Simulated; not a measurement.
# 216-atom supercell of zincblende SiC

Wanted: energy, pressure and frontier levels of the defect-free cell (PBEsol, HSE06 and r²SCAN).

Method: density functional theory, PAW datasets, plane waves.

**Measured values to compare with.**

From “Insight into the structural, elastic and electronic properties of a new orthorhombic 6O-SiC polytype”, 2020, pmc:7200658, for a bulk crystal of Si108C108: band gap 2.4 eV (indirect).

The runs below are set against these values where they give the same quantity.

**1. The system as built**

216 atoms (108 Si, 108 C); a = 13.071 Å, b = 13.071 Å, c = 13.071 Å, α = 90.00°, β = 90.00°, γ = 90.00°.

The runs, in order: (2) PBEsol single point at the Γ point alone, on 1 × NVIDIA GB300 Max-Q with 8 threads of Arm Neoverse-V2; (3) HSE06 single point at the Γ point alone, on 1 × NVIDIA GB300 Max-Q with 8 threads of Arm Neoverse-V2; (4) r²SCAN single point at the Γ point alone, on 1 × NVIDIA GB300 Max-Q with 8 threads of Arm Neoverse-V2.

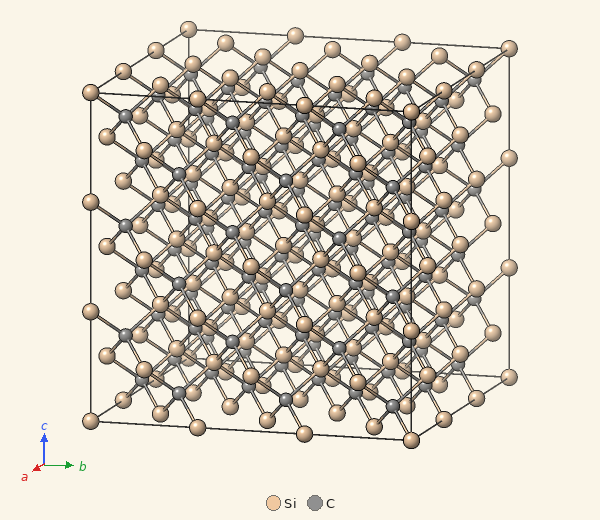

The starting cell, seen slightly off an axis (silicon light orange, carbon grey). Atoms on faces are repeated.

**2. Single point with PBEsol**

in.yaml

```yaml
crystal:
  lattice:
    - [13.070560, 0.000000, 0.000000]
    - [0.000000, 13.070560, 0.000000]
    - [0.000000, 0.000000, 13.070560]
  atoms:
    - { symbol: Si, position: [0.000000, 0.000000, 0.000000] }
    - { symbol: Si, position: [0.000000, 0.000000, 0.333333] }
    - { symbol: Si, position: [0.000000, 0.000000, 0.666667] }
    - { symbol: Si, position: [0.000000, 0.333333, 0.000000] }
    # ... 212 atom lines left out here ...
kpoints:
  mp_grid: { grid: [1, 1, 1] }
hamiltonian:
  xc: pbesol
scf:
  occupations: { method: fermi_dirac, width: 0.01 }
output:
  forces: true
  eigenvalues: true
  stress: true
  populations: true
  eigenstates: { kpoints: [[0, 0, 0]], e_range: [-6.0, 6.0], localisation: true }
```

Started as:

```bash
> dft run in.yaml --threads 8 --pin off --max-ram 118750MiB --runs-dir r --events-out ev --progress --plain --backend cuda --devices 0,
```

The program printed:

```text
Pseudopotentials: kind: paw
Functional definition: PBEsol
  exchange = pbesol_x
  correlation = pbesol_c
Crystal: 216 atoms, lattice volume = 2232.968 Å³
Basis set: ecut = 420 eV, 43723 PW (Γ), exchange–correlation on 180×180×180 points (8 copies of the dense FFT grid, shifted against one another)
Bands: 648, of which v1, the nominal top of the filled ones, is band 432 counted from 1 (431 counted from 0)
Symmetry: 2592 space group operations
Space group: F-43m (ITA 216), of the structure as read, at distance tolerance 1.3e-4 Å
k-points: 1
Non-local potential: Si, projectors of the file, l = 0: 2, l = 1: 2, l = 2: 2
Non-local potential: C, projectors of the file, l = 0: 2, l = 1: 2, l = 2: 1
PAW form: soft (Blöchl's): semilocal exchange-correlation on the pseudo side does not see the compensation charge
PAW frozen core: Si, regenerated for the run's functional, and the local potential with it (the file was generated under x = pbe(κ = 0.804, μ = 0.2195149727645171), c = pbe(β = 0.06672455060314922))
PAW frozen core: C, regenerated for the run's functional, and the local potential with it (the file was generated under x = pbe(κ = 0.804, μ = 0.2195149727645171), c = pbe(β = 0.06672455060314922))
PAW one-centre angular grid: Si, 110 points (default); XC on 64 Gauss nodes
PAW one-centre angular grid: C, 110 points (default); XC on 64 Gauss nodes
Initial density: superposition of atomic densities (neutral atoms: chi_scale 0, normalization atom), corrected by the library's trained network
Initial wavefunctions: pseudopotential atomic-orbital guess
Functional: x = pbesol(κ = 0.804, μ = 0.12345679012345678), c = pbesol(β = 0.046)
SCF iter   1: F=—  HF=-93819.373571 eV  |F-HF|=—  |Δ(HF+E_count)|=         —  Δρ=7.39e-3  dr2=1.46e0  ethr=1.77e-3  ⟨swp⟩=6.0  Hψ=2983  notcnv=0  defer=60
preconditioner: auto → Resta (q_TF=auto, 2.329 Å⁻¹)  ε∞=4.8  [insulator: Δε(μ)=1.137 eV  Ē_g=11.872 eV  σ=0.010 eV  W_gap=1.00  n_scr=460 (ndim 8)  ℏωp=23.1 eV  f_vac=0.000  D(μ)=0.00/eV (n_scr^D=0)  ε∞_Penn≈4.8]
SCF iter   2: F=—  HF=-93818.956644 eV  |F-HF|=—  |Δ(HF+E_count)|=   4.17e-1  Δρ=2.13e-3  dr2=1.18e-1  ethr=1.69e-4  ⟨swp⟩=2.0  Hψ=969  notcnv=0  defer=204
SCF iter   3: F=—  HF=-93818.928604 eV  |F-HF|=—  |Δ(HF+E_count)|=   2.80e-2  Δρ=7.21e-4  dr2=9.74e-3  ethr=1.37e-5  ⟨swp⟩=2.0  Hψ=723  notcnv=0  defer=207
SCF iter   4: F=—  HF=-93818.927710 eV  |F-HF|=—  |Δ(HF+E_count)|=   8.93e-4  Δρ=7.76e-5  dr2=5.75e-5  ethr=1.13e-6  ⟨swp⟩=3.0  Hψ=924  notcnv=0  defer=207
SCF iter   5: F=—  HF=-93818.930525 eV  |F-HF|=—  |Δ(HF+E_count)|=   2.81e-3  Δρ=1.08e-5  dr2=2.21e-6  ethr=6.66e-9  ⟨swp⟩=3.0  Hψ=868  notcnv=0  defer=207
SCF iter   6: F=-93818.930527 eV  HF=-93818.930527 eV  |F-HF|=8.59e-9  |Δ(HF+E_count)|=   2.02e-6  Δρ=1.36e-6  dr2=3.98e-8  ethr=1.16e-11  ⟨swp⟩=11.0  Hψ=3482  notcnv=0
SCF 1 converged in 6 iterations: F = -93818.930527 eV  dr2 = 3.98e-8
NSCF: frozen V_eff on 1 k-points
SCF converged after 6 iterations
Free energy (F): -93818.930527 eV
Harris-Foulkes:  -93818.930527 eV  (|F-HF|=8.59e-9)
Internal energy: -93818.930527 eV  (E = F + TS)
E sigma→0 (E₀):  -93818.930527 eV
Fermi energy:    10.054501 eV
--- Per-component energies (eV) ---
  E_band       = 3044.917613
  E_kinetic    = 14620.052139
  E_local      = -11213.400698  (includes V_loc(G=0)·N_el)
  E_nonlocal   = 5612.862895
  E_hartree    = 3410.504845
  E_xc         = -11299.448546
  E_vxc        = -11788.757998  (∫ρ·V_xc dr)
  E_paw        = -64190.446783  (= ΣΔE_a)
  E_vpaw       = -1006.836473  (= ΣTr[D̂ρ^β])
  E_aug_tail   = 0.001211  (compensation charges beyond the density's cutoff)
  E_ewald      = -30764.742995
  E_core_change = 5.687406  (= ΣΔE_core)
  E_smearing   = -0.000000  (= −TS)
  E_closure    = -0.000000  (closes the sum)
  Σ components = -93818.930527   (vs F -93818.930527, Δ=0.00e0)
--- Forces (eV/Å), atoms counted from 1 ---
  atom   1  Si    -0.00000000     0.00000000     0.00000000
  atom   2  Si    -0.00000000    -0.00000000     0.00000000
  atom   3  Si    -0.00000000     0.00000000     0.00000000
  atom   4  Si     0.00000000    -0.00000000     0.00000000
  atom   5  Si    -0.00000000    -0.00000000    -0.00000000
  atom   6  Si    -0.00000000    -0.00000000     0.00000000
  atom   7  Si     0.00000000     0.00000000     0.00000000
  atom   8  Si    -0.00000000     0.00000000    -0.00000000
  atom   9  Si     0.00000000     0.00000000     0.00000000
  atom  10  Si    -0.00000000    -0.00000000     0.00000000
  atom  11  Si     0.00000000    -0.00000000     0.00000000
  atom  12  Si    -0.00000000    -0.00000000     0.00000000
  atom  13  Si     0.00000000    -0.00000000     0.00000000
  atom  14  Si     0.00000000    -0.00000000     0.00000000
  atom  15  Si     0.00000000    -0.00000000     0.00000000
  atom  16  Si    -0.00000000    -0.00000000     0.00000000
  atom  17  Si    -0.00000000    -0.00000000     0.00000000
  atom  18  Si    -0.00000000    -0.00000000     0.00000000
  atom  19  Si    -0.00000000     0.00000000    -0.00000000
  atom  20  Si     0.00000000    -0.00000000    -0.00000000
  atom  21  Si    -0.00000000     0.00000000    -0.00000000
  atom  22  Si     0.00000000     0.00000000    -0.00000000
  atom  23  Si     0.00000000    -0.00000000    -0.00000000
  atom  24  Si     0.00000000     0.00000000    -0.00000000
  atom  25  Si    -0.00000000     0.00000000    -0.00000000
  atom  26  Si    -0.00000000     0.00000000    -0.00000000
  atom  27  Si    -0.00000000     0.00000000    -0.00000000
  atom  28  Si     0.00000000     0.00000000     0.00000000
  atom  29  Si    -0.00000000    -0.00000000     0.00000000
  atom  30  Si     0.00000000     0.00000000     0.00000000
  atom  31  Si    -0.00000000    -0.00000000     0.00000000
  atom  32  Si     0.00000000     0.00000000     0.00000000
  atom  33  Si    -0.00000000     0.00000000     0.00000000
  atom  34  Si    -0.00000000     0.00000000     0.00000000
  atom  35  Si    -0.00000000     0.00000000     0.00000000
  atom  36  Si    -0.00000000     0.00000000     0.00000000
  atom  37  Si     0.00000000    -0.00000000    -0.00000000
  atom  38  Si    -0.00000000    -0.00000000    -0.00000000
  atom  39  Si    -0.00000000    -0.00000000     0.00000000
  atom  40  Si     0.00000000    -0.00000000    -0.00000000
  atom  41  Si    -0.00000000    -0.00000000    -0.00000000
  atom  42  Si    -0.00000000    -0.00000000     0.00000000
  atom  43  Si    -0.00000000    -0.00000000     0.00000000
  atom  44  Si     0.00000000    -0.00000000    -0.00000000
  atom  45  Si    -0.00000000     0.00000000    -0.00000000
  atom  46  Si    -0.00000000    -0.00000000    -0.00000000
  atom  47  Si    -0.00000000    -0.00000000    -0.00000000
  atom  48  Si    -0.00000000    -0.00000000    -0.00000000
  atom  49  Si    -0.00000000    -0.00000000    -0.00000000
  atom  50  Si    -0.00000000    -0.00000000    -0.00000000
  atom  51  Si     0.00000000    -0.00000000    -0.00000000
  atom  52  Si     0.00000000    -0.00000000    -0.00000000
  atom  53  Si    -0.00000000    -0.00000000    -0.00000000
  atom  54  Si     0.00000000    -0.00000000    -0.00000000
  atom  55  Si    -0.00000000     0.00000000     0.00000000
  atom  56  Si     0.00000000     0.00000000     0.00000000
  atom  57  Si    -0.00000000     0.00000000     0.00000000
  atom  58  Si    -0.00000000     0.00000000     0.00000000
  atom  59  Si     0.00000000    -0.00000000     0.00000000
  atom  60  Si    -0.00000000     0.00000000     0.00000000
  atom  61  Si    -0.00000000     0.00000000     0.00000000
  atom  62  Si     0.00000000     0.00000000     0.00000000
  atom  63  Si    -0.00000000     0.00000000     0.00000000
  atom  64  Si     0.00000000    -0.00000000     0.00000000
  atom  65  Si    -0.00000000    -0.00000000     0.00000000
  atom  66  Si    -0.00000000     0.00000000    -0.00000000
  atom  67  Si    -0.00000000    -0.00000000    -0.00000000
  atom  68  Si     0.00000000     0.00000000    -0.00000000
  atom  69  Si    -0.00000000    -0.00000000    -0.00000000
  atom  70  Si    -0.00000000     0.00000000    -0.00000000
  atom  71  Si    -0.00000000     0.00000000     0.00000000
  atom  72  Si    -0.00000000     0.00000000     0.00000000
  atom  73  Si     0.00000000    -0.00000000    -0.00000000
  atom  74  Si    -0.00000000    -0.00000000    -0.00000000
  atom  75  Si     0.00000000    -0.00000000    -0.00000000
  atom  76  Si    -0.00000000    -0.00000000    -0.00000000
  atom  77  Si    -0.00000000    -0.00000000    -0.00000000
  atom  78  Si    -0.00000000    -0.00000000     0.00000000
  atom  79  Si    -0.00000000    -0.00000000    -0.00000000
  atom  80  Si    -0.00000000    -0.00000000    -0.00000000
  atom  81  Si     0.00000000     0.00000000    -0.00000000
  atom  82  Si    -0.00000000    -0.00000000     0.00000000
  atom  83  Si     0.00000000    -0.00000000     0.00000000
  atom  84  Si     0.00000000    -0.00000000     0.00000000
  atom  85  Si    -0.00000000     0.00000000     0.00000000
  atom  86  Si     0.00000000    -0.00000000     0.00000000
  atom  87  Si     0.00000000    -0.00000000     0.00000000
  atom  88  Si    -0.00000000     0.00000000     0.00000000
  atom  89  Si     0.00000000     0.00000000     0.00000000
  atom  90  Si    -0.00000000     0.00000000     0.00000000
  atom  91  Si    -0.00000000    -0.00000000     0.00000000
  atom  92  Si    -0.00000000    -0.00000000     0.00000000
  atom  93  Si    -0.00000000    -0.00000000     0.00000000
  atom  94  Si    -0.00000000    -0.00000000     0.00000000
  atom  95  Si    -0.00000000    -0.00000000     0.00000000
  atom  96  Si    -0.00000000    -0.00000000     0.00000000
  atom  97  Si    -0.00000000    -0.00000000     0.00000000
  atom  98  Si    -0.00000000    -0.00000000     0.00000000
  atom  99  Si    -0.00000000     0.00000000     0.00000000
  atom 100  Si     0.00000000    -0.00000000    -0.00000000
  atom 101  Si    -0.00000000    -0.00000000    -0.00000000
  atom 102  Si     0.00000000    -0.00000000    -0.00000000
  atom 103  Si    -0.00000000     0.00000000    -0.00000000
  atom 104  Si     0.00000000     0.00000000    -0.00000000
  atom 105  Si     0.00000000     0.00000000    -0.00000000
  atom 106  Si    -0.00000000     0.00000000    -0.00000000
  atom 107  Si    -0.00000000     0.00000000    -0.00000000
  atom 108  Si    -0.00000000    -0.00000000    -0.00000000
  atom 109  C      0.00000000    -0.00000000     0.00000000
  atom 110  C      0.00000000    -0.00000000     0.00000000
  atom 111  C      0.00000000    -0.00000000     0.00000000
  atom 112  C      0.00000000    -0.00000000    -0.00000000
  atom 113  C      0.00000000     0.00000000    -0.00000000
  atom 114  C      0.00000000    -0.00000000     0.00000000
  atom 115  C      0.00000000    -0.00000000     0.00000000
  atom 116  C      0.00000000    -0.00000000     0.00000000
  atom 117  C      0.00000000    -0.00000000    -0.00000000
  atom 118  C      0.00000000     0.00000000     0.00000000
  atom 119  C      0.00000000     0.00000000     0.00000000
  atom 120  C      0.00000000     0.00000000     0.00000000
  atom 121  C      0.00000000     0.00000000     0.00000000
  atom 122  C      0.00000000     0.00000000     0.00000000
  atom 123  C      0.00000000    -0.00000000     0.00000000
  atom 124  C      0.00000000     0.00000000     0.00000000
  atom 125  C      0.00000000     0.00000000     0.00000000
  atom 126  C      0.00000000     0.00000000     0.00000000
  atom 127  C      0.00000000    -0.00000000     0.00000000
  atom 128  C      0.00000000    -0.00000000     0.00000000
  atom 129  C      0.00000000    -0.00000000     0.00000000
  atom 130  C      0.00000000     0.00000000     0.00000000
  atom 131  C      0.00000000     0.00000000     0.00000000
  atom 132  C      0.00000000     0.00000000     0.00000000
  atom 133  C      0.00000000     0.00000000     0.00000000
  atom 134  C      0.00000000     0.00000000     0.00000000
  atom 135  C      0.00000000    -0.00000000     0.00000000
  atom 136  C      0.00000000    -0.00000000     0.00000000
  atom 137  C      0.00000000     0.00000000     0.00000000
  atom 138  C      0.00000000     0.00000000     0.00000000
  atom 139  C      0.00000000     0.00000000     0.00000000
  atom 140  C      0.00000000     0.00000000     0.00000000
  atom 141  C      0.00000000     0.00000000     0.00000000
  atom 142  C      0.00000000     0.00000000     0.00000000
  atom 143  C      0.00000000    -0.00000000     0.00000000
  atom 144  C      0.00000000    -0.00000000     0.00000000
  atom 145  C      0.00000000    -0.00000000    -0.00000000
  atom 146  C      0.00000000    -0.00000000    -0.00000000
  atom 147  C      0.00000000    -0.00000000    -0.00000000
  atom 148  C      0.00000000    -0.00000000    -0.00000000
  atom 149  C      0.00000000    -0.00000000    -0.00000000
  atom 150  C      0.00000000    -0.00000000    -0.00000000
  atom 151  C      0.00000000    -0.00000000    -0.00000000
  atom 152  C      0.00000000    -0.00000000    -0.00000000
  atom 153  C      0.00000000    -0.00000000    -0.00000000
  atom 154  C      0.00000000     0.00000000    -0.00000000
  atom 155  C      0.00000000     0.00000000     0.00000000
  atom 156  C      0.00000000    -0.00000000    -0.00000000
  atom 157  C      0.00000000     0.00000000     0.00000000
  atom 158  C      0.00000000     0.00000000     0.00000000
  atom 159  C      0.00000000     0.00000000    -0.00000000
  atom 160  C      0.00000000    -0.00000000    -0.00000000
  atom 161  C      0.00000000    -0.00000000     0.00000000
  atom 162  C      0.00000000    -0.00000000     0.00000000
  atom 163  C      0.00000000     0.00000000     0.00000000
  atom 164  C      0.00000000    -0.00000000     0.00000000
  atom 165  C      0.00000000    -0.00000000     0.00000000
  atom 166  C      0.00000000     0.00000000     0.00000000
  atom 167  C      0.00000000     0.00000000     0.00000000
  atom 168  C      0.00000000     0.00000000     0.00000000
  atom 169  C      0.00000000     0.00000000     0.00000000
  atom 170  C      0.00000000    -0.00000000     0.00000000
  atom 171  C      0.00000000     0.00000000     0.00000000
  atom 172  C      0.00000000    -0.00000000    -0.00000000
  atom 173  C      0.00000000    -0.00000000    -0.00000000
  atom 174  C      0.00000000    -0.00000000    -0.00000000
  atom 175  C      0.00000000    -0.00000000    -0.00000000
  atom 176  C      0.00000000    -0.00000000    -0.00000000
  atom 177  C      0.00000000    -0.00000000    -0.00000000
  atom 178  C      0.00000000    -0.00000000    -0.00000000
  atom 179  C      0.00000000    -0.00000000    -0.00000000
  atom 180  C      0.00000000    -0.00000000    -0.00000000
  atom 181  C      0.00000000    -0.00000000     0.00000000
  atom 182  C      0.00000000    -0.00000000     0.00000000
  atom 183  C      0.00000000    -0.00000000     0.00000000
  atom 184  C      0.00000000    -0.00000000     0.00000000
  atom 185  C      0.00000000     0.00000000     0.00000000
  atom 186  C      0.00000000     0.00000000     0.00000000
  atom 187  C      0.00000000    -0.00000000    -0.00000000
  atom 188  C      0.00000000     0.00000000     0.00000000
  atom 189  C      0.00000000    -0.00000000     0.00000000
  atom 190  C      0.00000000     0.00000000     0.00000000
  atom 191  C      0.00000000    -0.00000000     0.00000000
  atom 192  C      0.00000000    -0.00000000     0.00000000
  atom 193  C      0.00000000    -0.00000000     0.00000000
  atom 194  C      0.00000000     0.00000000    -0.00000000
  atom 195  C      0.00000000    -0.00000000    -0.00000000
  atom 196  C      0.00000000    -0.00000000     0.00000000
  atom 197  C      0.00000000    -0.00000000     0.00000000
  atom 198  C      0.00000000    -0.00000000     0.00000000
  atom 199  C      0.00000000     0.00000000     0.00000000
  atom 200  C      0.00000000     0.00000000     0.00000000
  atom 201  C      0.00000000     0.00000000     0.00000000
  atom 202  C      0.00000000     0.00000000     0.00000000
  atom 203  C      0.00000000     0.00000000     0.00000000
  atom 204  C      0.00000000     0.00000000     0.00000000
  atom 205  C      0.00000000     0.00000000     0.00000000
  atom 206  C      0.00000000     0.00000000     0.00000000
  atom 207  C      0.00000000     0.00000000     0.00000000
  atom 208  C      0.00000000     0.00000000     0.00000000
  atom 209  C      0.00000000     0.00000000     0.00000000
  atom 210  C      0.00000000    -0.00000000     0.00000000
  atom 211  C      0.00000000     0.00000000    -0.00000000
  atom 212  C      0.00000000     0.00000000     0.00000000
  atom 213  C      0.00000000    -0.00000000     0.00000000
  atom 214  C      0.00000000    -0.00000000     0.00000000
  atom 215  C      0.00000000    -0.00000000     0.00000000
  atom 216  C      0.00000000     0.00000000     0.00000000
  max |Σ_I F_I| component: 1.43e-22 eV/Å
--- Stress (GPa, compression-positive) ---
        0.024826      -0.000000      -0.000000
       -0.000000       0.024826       0.000000
       -0.000000      -0.000000       0.024826
  P = ⅓ Tr σ = 0.0248 GPa (0.248 kbar)
--- Band table (eV) ---
  k-point 0: bands = [... 420 lower levels ..., "9.0594", "9.0594", "9.0594", "9.0594", "9.0594", "9.0594", "9.0594", "9.0594", "9.0594", "9.4369", "9.4369", "9.4369", "10.6721", "10.6721", "10.6721", "11.9593", "11.9593", "11.9593", "11.9593", "11.9593", "11.9593", "13.1479", "13.1479", "13.1479", ... 204 higher levels ...]
--- Löwdin populations: 216 sites ---
  site symbol       q [e]
     0     Si      2.9615
     1     Si      2.9615
[... 214 atoms left out ...]
  spilling = 0.009557 (of n_electrons = 864.000000)
```

It took 9.8 s on 1 × NVIDIA GB300 Max-Q with 8 threads of Arm Neoverse-V2, shared host; peak host memory 2.5 GiB.

Spacing of the frontier levels at the Γ point alone: 1.24 eV (9.437 to 10.672 eV).

The states next to the gap (eigenstates.tsv), from the top filled level:

| level (eV) | spin | filling | atoms sharing it | main element | its share | largest atom |
| --- | --- | --- | --- | --- | --- | --- |
| -0.38 | both | 2.00 | 118.4 | C | 0.77 | – |
| -0.38 | both | 2.00 | 123.7 | C | 0.77 | – |
| 0.00 | both | 2.00 | 161.2 | C | 0.79 | – |
| 0.00 | both | 2.00 | 161.2 | C | 0.79 | – |
| 0.00 | both | 2.00 | 161.2 | C | 0.79 | – |
| 1.24 | both | 0.00 | 201.2 | Si | 0.64 | – |
| 1.24 | both | 0.00 | 201.2 | Si | 0.64 | – |
| 1.24 | both | 0.00 | 201.2 | Si | 0.64 | – |

[end of part 1 of 2]
